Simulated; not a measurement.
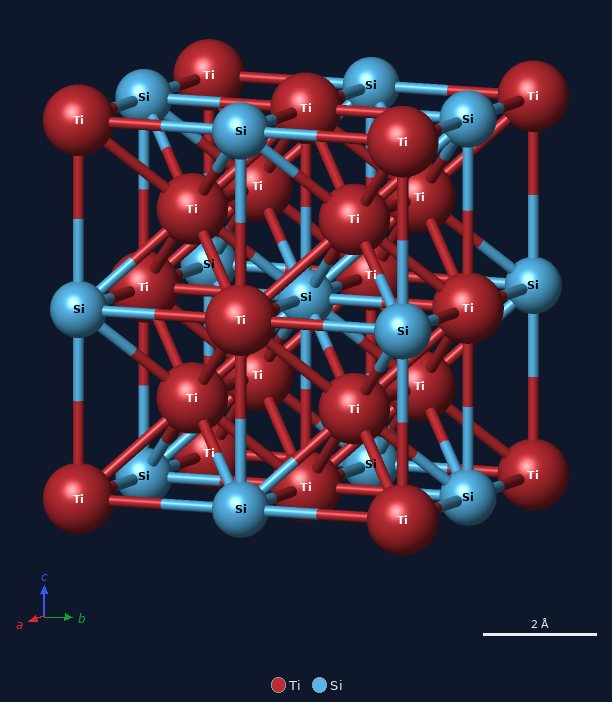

Figure 1. The input geometry (ball-and-stick view of the cell 4 times as large as that of the calculation, set on its symmetry axes, seen slightly off an axis).

Run report: Ti$_{3}$Si, single-point calculation

- system: Ti$_{3}$Si (4 atoms in the cell)
- method: DFT PBE, scalar-relativistic, plane waves, PAW, PAW set soft_1, spin-polarised

The structure derives from a Materials Project entry. Figures and captions count atoms from 1; the log counts them from 0 in places.

**Input file**
```yaml
crystal:
  lattice:
    - [0.0, 3.144356, 3.40376537]
    - [2.9085293, 0.0, 3.40376537]
    - [2.9085293, 3.144356, 0.0]
  atoms:
    - { symbol: Ti, position: [0.75, 0.75, 0.75], spin: 0.2 }
    - { symbol: Ti, position: [0.25, 0.25, 0.25], spin: 0.2 }
    - { symbol: Ti, position: [0.0, 0.0, 0.0], spin: 0.92 }
    - { symbol: Si, position: [0.5, 0.5, 0.5] }
basis:
  ecutwfc: 520.0
kpoints:
  mp_grid: { grid: [12, 12, 12] }
hamiltonian:
  xc: pbe
  pseudopotentials: { kind: paw, paw: { folder: soft_1 } }
scf:
  occupations: { method: gaussian, width: 0.15 }
output:
  forces: true
  stress: true
  eigenvalues: true
  populations: true
  write_density: true
  write_potential: true
  elf: true
  volumetric_format: npy
magnetization:
  spin_polarized: true
```

Launched with:
```bash
dft run input.yaml --threads 4 --pin off --max-ram 8192MiB --backend cpu --events-out ev --progress --plain --runs-dir out
```

**The program's output**
```
Engine: dft, x86_64-unknown-linux-gnu
Pseudopotentials: kind: paw
Pseudopotential: Ti, paw, valence charge 12, recommended cutoff 420 eV (normal), [file]
Pseudopotential: Si, paw, valence charge 4, recommended cutoff 420 eV (normal), [file]
Functional definition: PBE
  parameter kappa = 0.804
  parameter beta = 0.06672455060314922
  exchange = pbe_x(kappa = kappa, mu = beta*pi^2/3)
  correlation = pbe_c(beta = beta)
Crystal: 4 atoms, lattice volume = 62.258 Å³
Basis set: ecut = 520 eV, 1673 PW (Γ), exchange–correlation on 72×72×64 points (8 copies of the dense FFT grid, shifted against one another)
Bands: 25, of which v1, the nominal top of the filled ones, is band 20 counted from 1 (19 counted from 0)
Symmetry: 8 space group operations
Space group: Fmmm (ITA 69), of the structure as read, at distance tolerance 4.0e-5 Å
Magnetic group: BNS 69.521 (UNI 619), of the structure as read, at distance tolerance 4.0e-5 Å
k-points: 280 of 1728
Non-local potential: Ti, projectors of the file, l = 0: 3, l = 1: 2, l = 2: 3, l = 3: 1
Non-local potential: Si, projectors of the file, l = 0: 2, l = 1: 2, l = 2: 1
PAW form: soft (Blöchl's): semilocal exchange-correlation on the pseudo side does not see the compensation charge
PAW one-centre angular grid: Ti, 590 points (default); XC on 64 Gauss nodes
PAW one-centre angular grid: Si, 110 points (default); XC on 64 Gauss nodes
Initial density: superposition of atomic densities (chi_scale 0.1, normalization cell)
Starting moments: Σ|m| = 1.32 μB on 3 of 4 sites
Initial wavefunctions: pseudopotential atomic-orbital guess
Functional: x = pbe(κ = 0.804, μ = 0.2195149727645171), c = pbe(β = 0.06672455060314922)
SCF iter   1: F=—  HF=-8136.105295 eV  |F-HF|=—  |Δ(HF+E_count)|=         —  Δρ=3.71e-2 (↑3.71e-2 ↓2.10e-2)  dr2=1.37e0  dr2_m=1.81e-1  M=0.503 μB ∫|m|=0.551 μB  β_m=0.30  ethr=3.10e-3  ⟨swp⟩=5.2  Hψ=52002  notcnv=0
Mixer restart at iter 1: flushing history
preconditioner: auto → Kerker (q_TF=auto, 2.534 Å⁻¹)  [metal: Δε(μ)=0.001 eV  Ē_g=4.407 eV  σ=0.150 eV  W_gap=0.00  n_scr=14 (ndim 8)  ℏωp=18.8 eV  f_vac=0.000  D(μ)=5.86/eV (n_scr^D=62)]
spin=Collinear: Kerker preconditioning applied to the charge; magnetization (m = ρ↑ − ρ↓) channel mixes plain (no charge-response kernel on spin).
SCF iter   2: F=—  HF=-8135.709282 eV  |F-HF|=—  |Δ(HF+E_count)|=   3.96e-1  Δρ=2.35e-2 (↑2.35e-2 ↓1.41e-2)  dr2=5.44e-1  dr2_m=7.85e-2  M=0.569 μB ∫|m|=0.608 μB  β_m=0.54  ethr=3.10e-3  ⟨swp⟩=2.0  Hψ=20746  notcnv=0  defer=3
SCF iter   3: F=—  HF=-8135.977300 eV  |F-HF|=—  |Δ(HF+E_count)|=   2.68e-1  Δρ=4.59e-3 (↑4.59e-3 ↓4.22e-3)  dr2=4.47e-2  dr2_m=1.67e-3  M=0.679 μB ∫|m|=0.702 μB  β_m=0.77  ethr=1.36e-3  ⟨swp⟩=2.7  Hψ=24092  notcnv=0  defer=3
SCF iter   4: F=—  HF=-8136.055389 eV  |F-HF|=—  |Δ(HF+E_count)|=   7.81e-2  Δρ=1.78e-3 (↑1.38e-3 ↓1.78e-3)  dr2=1.14e-3  dr2_m=1.14e-3  M=0.776 μB ∫|m|=0.794 μB  β_m=0.89  ethr=1.12e-4  ⟨swp⟩=2.0  Hψ=21787  notcnv=0
SCF iter   5: F=—  HF=-8136.056392 eV  |F-HF|=—  |Δ(HF+E_count)|=   1.00e-3  Δρ=1.37e-3 (↑1.37e-3 ↓1.20e-3)  dr2=2.68e-4  dr2_m=8.85e-4  M=0.845 μB ∫|m|=0.865 μB  β_m=0.94  ethr=2.86e-6  ⟨swp⟩=2.0  Hψ=27142  notcnv=0
SCF iter   6: F=—  HF=-8136.057149 eV  |F-HF|=—  |Δ(HF+E_count)|=   7.57e-4  Δρ=1.57e-3 (↑1.57e-3 ↓1.12e-3)  dr2=6.89e-4  dr2_m=9.38e-4  M=0.949 μB ∫|m|=0.973 μB  β_m=0.97  ethr=6.70e-7  ⟨swp⟩=2.0  Hψ=25823  notcnv=0
SCF iter   7: F=—  HF=-8136.057853 eV  |F-HF|=—  |Δ(HF+E_count)|=   7.04e-4  Δρ=8.07e-4 (↑7.09e-4 ↓8.07e-4)  dr2=4.33e-5  dr2_m=3.17e-4  M=1.030 μB ∫|m|=1.059 μB  β_m=0.99  ethr=6.70e-7  ⟨swp⟩=2.0  Hψ=24632  notcnv=0
SCF iter   8: F=—  HF=-8136.058287 eV  |F-HF|=—  |Δ(HF+E_count)|=   4.34e-4  Δρ=2.14e-4 (↑1.14e-4 ↓2.14e-4)  dr2=4.01e-5  dr2_m=9.52e-6  M=1.181 μB ∫|m|=1.218 μB  β_m=0.98  ethr=1.08e-7  ⟨swp⟩=3.0  Hψ=30146  notcnv=0
SCF iter   9: F=—  HF=-8136.058276 eV  |F-HF|=—  |Δ(HF+E_count)|=   1.09e-5  Δρ=1.20e-4 (↑7.23e-5 ↓1.20e-4)  dr2=5.64e-6  dr2_m=4.73e-6  M=1.154 μB ∫|m|=1.190 μB  β_m=0.99  ethr=1.00e-7  ⟨swp⟩=2.0  Hψ=25222  notcnv=0
SCF iter  10: F=—  HF=-8136.058284 eV  |F-HF|=—  |Δ(HF+E_count)|=   8.21e-6  Δρ=4.35e-5 (↑3.23e-5 ↓4.35e-5)  dr2=5.13e-7  dr2_m=7.63e-7  M=1.173 μB ∫|m|=1.211 μB  β_m=1.00  ethr=1.41e-8  ⟨swp⟩=2.1  Hψ=25073  notcnv=0
SCF iter  11: F=—  HF=-8136.058285 eV  |F-HF|=—  |Δ(HF+E_count)|=   4.08e-7  Δρ=1.37e-5 (↑1.37e-5 ↓7.25e-6)  dr2=2.44e-7  dr2_m=3.48e-8  M=1.169 μB ∫|m|=1.207 μB  β_m=1.00  ethr=1.28e-9  ⟨swp⟩=2.0  Hψ=24694  notcnv=0
SCF iter  12: F=—  HF=-8136.058285 eV  |F-HF|=—  |Δ(HF+E_count)|=   5.11e-8  Δρ=2.92e-6 (↑2.92e-6 ↓2.75e-6)  dr2=3.11e-9  dr2_m=4.05e-9  M=1.169 μB ∫|m|=1.206 μB  β_m=1.00  ethr=6.11e-10  ⟨swp⟩=2.0  Hψ=18393  notcnv=0
SCF iter  13: F=-8136.058285 eV  HF=-8136.058285 eV  |F-HF|=7.59e-10  |Δ(HF+E_count)|=   2.83e-9  Δρ=9.35e-7 (↑9.35e-7 ↓5.16e-7)  dr2=9.49e-10  dr2_m=1.90e-10  M=1.169 μB ∫|m|=1.206 μB  ethr=7.78e-12  ⟨swp⟩=4.2  Hψ=69043  notcnv=0
SCF 1 converged in 13 iterations: F = -8136.058285 eV  dr2 = 9.49e-10
  greatest PAW one-centre occupation: 0.999 electrons in one spin orbital (limit 2), on the Ti atom at site 2 (counted from 0), in its partial waves of l = 0
```

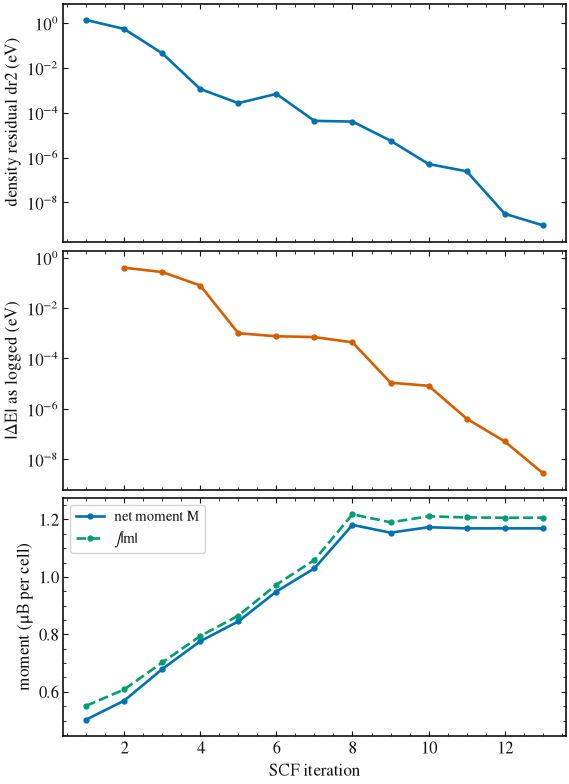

Figure 2. Convergence of the self-consistent field: density residual dr2, size of the energy change and magnetic moment against the SCF iteration. The residual comes down, with one marked jump up, by a factor of about 2.5, at step 6. The net moment goes from 0.5 to 1.2 μB per cell.

```
the search or the solves at the SCF's close seem to have found levels that the self-consistency loop had missed (the run counts 2). By its estimate they hold under 1e-12 electrons; where the run keeps them, the occupations were computed again with them
SCF converged after 13 iterations
Magnetization: 1.1689 μB (20.5844 up, 19.4156 down)
Absolute magnetization: 1.2071 μB (∫|ρ↑−ρ↓|, with the PAW one-centre terms)
Spin contamination: 0.0348 ħ² per cell (⟨S²⟩ above its minimum at these occupations)
Per-site moments (μB) at R_I (Å): [(0.1478697969773296, 1.1283993112663913), (0.14786979697732958, 1.1283993112663913), (0.6046311778420465, 1.1283993112663913), (-0.015137275412684165, 1.1283993112663913)]
Free energy (F): -8136.058285 eV
Harris-Foulkes:  -8136.058285 eV  (|F-HF|=7.59e-10)
Internal energy: -8135.996365 eV  (E = F + TS)
E sigma→0 (E₀):  -8136.027325 eV
Entropy (-TS):   -0.061919 eV (-15.480 meV/atom)
Fermi energy:    13.593047 eV
--- Per-component energies (eV) ---
  E_band       = -425.481202
  E_kinetic    = 890.789639
  E_local      = -2796.790327  (includes V_loc(G=0)·N_el)
  E_nonlocal   = 206.315686
  E_hartree    = 1143.673595
  E_xc         = -407.111148
  E_vxc        = -487.221430  (∫ρ·V_xc dr)
  E_paw        = -3639.921436  (= ΣΔE_a)
  E_vpaw       = -525.920677  (= ΣTr[D̂ρ^β])
  E_aug_tail   = -0.000075  (compensation charges beyond the density's cutoff)
  E_ewald      = -3532.952300
  E_smearing   = -0.061919  (= −TS)
  E_closure    = 0.000000  (closes the sum)
  Σ components = -8136.058285   (vs F -8136.058285, Δ=0.00e0)
--- Forces (eV/Å), atoms counted from 1 ---
  atom   1  Ti     0.00000000     0.00000000     0.00000000
  atom   2  Ti    -0.00000000     0.00000000     0.00000000
  atom   3  Ti     0.00000000     0.00000000    -0.00000000
  atom   4  Si     0.00000000     0.00000000     0.00000000
  max |Σ_I F_I| component: 1.58e-30 eV/Å
--- Stress (GPa, compression-positive) ---
        3.527300       0.000000       0.000000
        0.000000      -3.231675       0.000000
        0.000000       0.000000       0.282824
  P = ⅓ Tr σ = 0.1928 GPa (1.928 kbar)
--- Band table (eV; the first three rows and the last of 560) ---
  k-point 0 ↑: bands = ["-43.0247", "-42.8883", "-42.7594", "-19.4735", "-19.3938", "-19.3775", "-19.2966", "-19.2936", "-19.2682", "-18.9542", "-18.9208", "-18.9139", "4.1043", "10.6902", "10.8202", "10.9607", "11.2310", "11.6922", "13.0909", "13.2588", "13.2701", "15.4284", "15.6444", "15.8961", "16.1210"]
  k-point 1 ↑: bands = ["-43.0212", "-42.8893", "-42.7618", "-19.4781", "-19.4147", "-19.3535", "-19.3348", "-19.2789", "-19.2357", "-18.9569", "-18.9268", "-18.9141", "4.1777", "10.5863", "10.7299", "10.8890", "11.3768", "11.8109", "13.0562", "13.2401", "13.2491", "15.4064", "15.5833", "15.7368", "15.9931"]
  k-point 2 ↑: bands = ["-43.0113", "-42.8926", "-42.7686", "-19.4852", "-19.4392", "-19.3764", "-19.3166", "-19.2680", "-19.1915", "-18.9720", "-18.9376", "-18.9113", "4.3897", "10.2653", "10.5890", "10.7928", "11.6948", "12.0857", "12.9219", "13.1971", "13.2197", "14.9798", "15.4194", "15.7065", "15.9247"]
  k-point 279 ↓: bands = ["-42.8240", "-42.7710", "-42.2984", "-19.3819", "-19.3020", "-19.2087", "-19.0587", "-19.0283", "-18.9104", "-18.6238", "-18.5235", "-18.4963", "5.6211", "8.8232", "11.3305", "11.5532", "12.0738", "12.0802", "12.9264", "13.0767", "13.1042", "14.6602", "15.1756", "15.5872", "16.0646"]
--- Löwdin populations: 4 sites ---
  site symbol       q [e]    m [muB]
     0     Ti     11.5952     0.1722
     1     Ti     11.5952     0.1722
     2     Ti     11.8052     0.7867
     3     Si      4.6481    -0.0158
  spilling = 0.008908 (of n_electrons = 40.000000)
```

**File populations.tsv**
```
# site	symbol	l	j	q_up	q_dn
# orbitals = lowdin
# n_electrons = 40.000000
# spilling = 0.008908
0	Ti	0_3S	-	0.972746	0.972339
0	Ti	0_4S	-	0.299532	0.292467
0	Ti	1_3P	-	2.994874	2.992514
0	Ti	2_3D	-	1.616533	1.454201
1	Ti	0_3S	-	0.972746	0.972339
1	Ti	0_4S	-	0.299532	0.292467
1	Ti	1_3P	-	2.994874	2.992514
1	Ti	2_3D	-	1.616533	1.454201
2	Ti	0_3S	-	0.970668	0.970788
2	Ti	0_4S	-	0.387910	0.373073
2	Ti	1_3P	-	2.988895	2.987610
2	Ti	2_3D	-	1.948465	1.177808
3	Si	0_3S	-	0.663696	0.665471
3	Si	1_3P	-	1.652412	1.666477
```

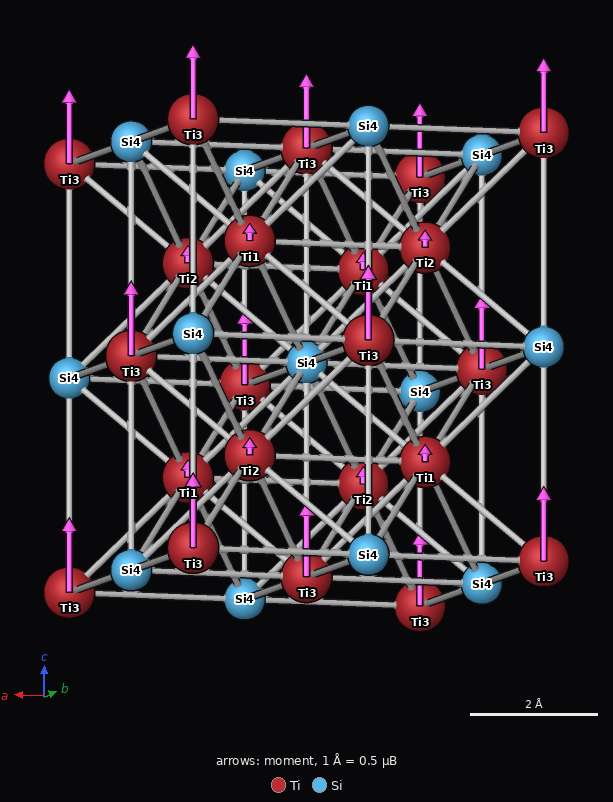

Figure 3. Magnetic moments of the sites as pink arrows (ball-and-stick view of the cell 4 times as large as that of the calculation, set on its symmetry axes, seen at an oblique angle; atoms are numbered from 1 in the order of the input); small moments hardly show. The run is collinear, so the axis drawn is arbitrary. Site moments: Ti3 (0.60 μB); Ti1, Ti2 (0.15 μB). They are counted near the atoms and needn't add up to the moment of the cell.

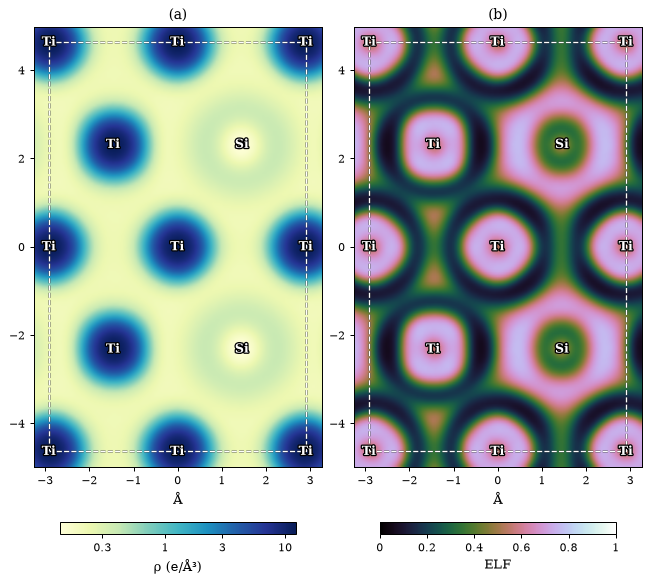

Figure 4. (a) valence pseudo-density; (b) electron localisation function on the (011̄) plane of the conventional cell. Atoms in the plane: Ti and Si. Ti–Ti (2.74 Å): ρ at the midpoint is about 0.22 e/Å³; the ELF is about 0.20 at the midpoint (no shared electron pair). Ti–Si (2.74 Å): ρ at the midpoint is about 0.24 e/Å³; the ELF is about 0.35 at the midpoint. Ti–Ti (2.91 Å): ρ at the midpoint is about 0.22 e/Å³; the ELF is about 0.35 at the midpoint; no localised pair between them. Ti–Si (2.91 Å): the density is about 0.23 e/Å³ at the midpoint; the ELF is about 0.45 at the midpoint. Away from the nuclei the density in this plane falls to 0.2 e/Å³ at its lowest. The ELF has a maximum of about 0.50 in the space between the atoms. The strong features right at Ti lie inside the PAW spheres (semicore, d or f shells) and say nothing about bonding. In a PAW calculation such maps are meaningful between the atoms, not at the nuclei.

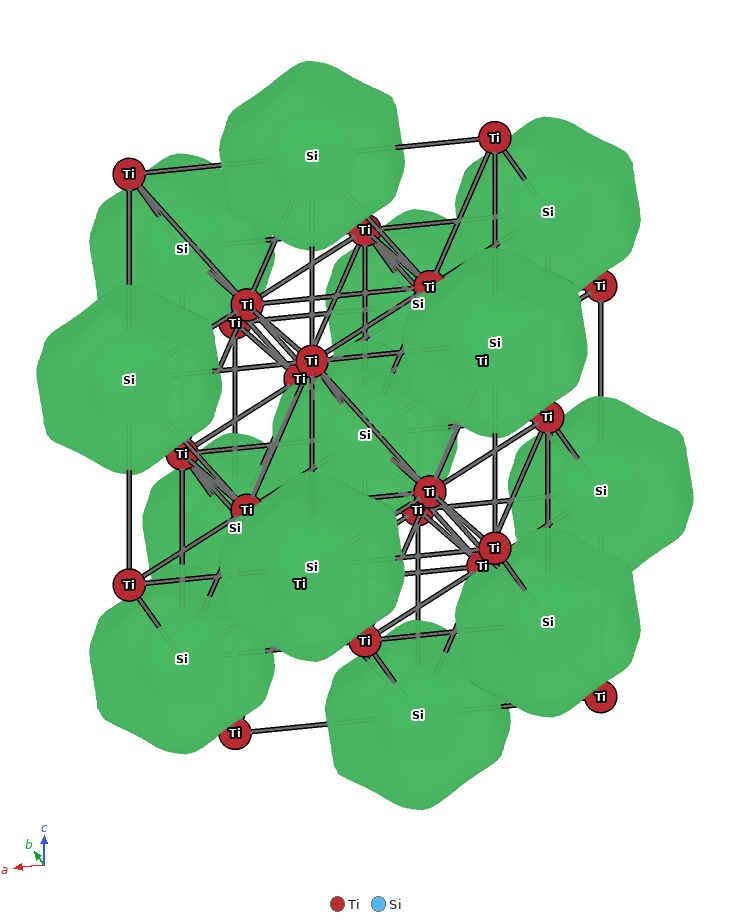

Figure 5. Isosurface of the electron localisation function at 0.6 (green), seen at an oblique angle. Only the valence region is drawn (cores and ρ < 0.01 e/Å³ removed). Sticks mark near contacts. The outline is the cell set on symmetry axes. Along the contacts the grid gives the following. Ti–Ti (2.74 Å): the ELF is about 0.20 at the midpoint; no shared electron pair. Ti–Si (2.74 Å): the ELF is about 0.35 at the midpoint.

**Key numbers**

- outcome: converged
- space group (tolerance 0.01 Å): Fmmm (69)
- electrons treated: 40
- free energy: −8136.0583 eV
- Fermi energy: 13.593 eV
- gap on the k-point mesh: none (metallic)
- net moment of the cell: 1.17 μB
- integrated absolute moment: 1.21 μB
- pressure: 0.19 GPa
- largest force (length of the vector): under 0.001 eV/Å
- hardware: 4 threads of Intel Xeon (Granite Rapids), 32 GiB of memory available, shared host
- wall time: 16 s (CPU time 59 s)
- peak memory: 1.1 GiB

**Notes**

The electronic state found may not be the lowest one.
